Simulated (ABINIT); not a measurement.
# Bands of CdS along high-symmetry lines

Hawleyite (CdS) (space group F4̄3m, No. 216), with a = 5.833 Å. The plot shows bands computed with PBE in ABINIT (a plane-wave cutoff of 1279 eV). Dots are the computed points. Zero is the top of the valence band.

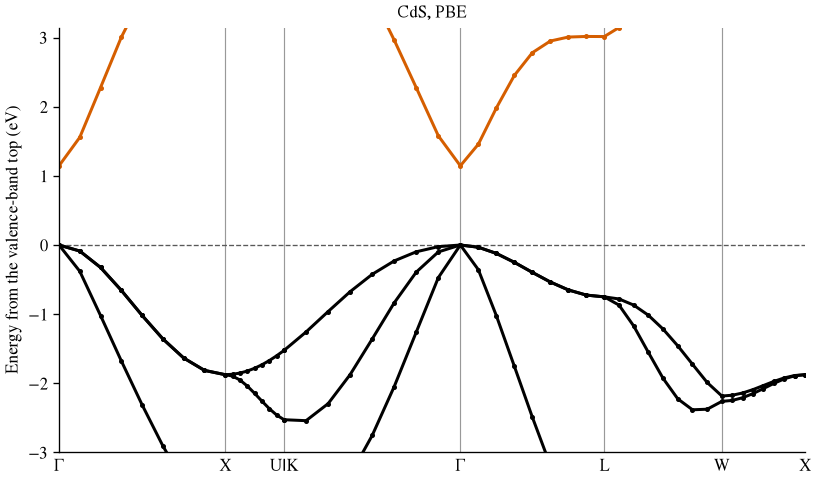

## Read from the plot

1. Where on the path is the highest filled state?
2. Where is the bottom of the conduction band?
3. Is the gap on this path direct, and how large is it?

## Answers

1. At Γ.
2. At Γ.
3. Direct, 1.14 eV.

Gaps from PBE tend to fall short of measured ones, often by a third or more. Spin–orbit coupling isn't included.

Wall times in the study that this comes from, which may hold more runs than are used here (ABINIT, PBE, CdS, 2 atoms, cutoff 47 Ha), all on 4 MPI ranks of Intel Xeon Platinum 8259CL at 2.50GHz (Skylake/Cascade Lake), shared host:

| run | k-mesh | wall time |
| --- | --- | --- |
| SCF | 6×6×6 | 25 s |
| bands | – | 36 s |

Each time is that of one step. Some steps read the files of earlier runs, which need not all be listed here.
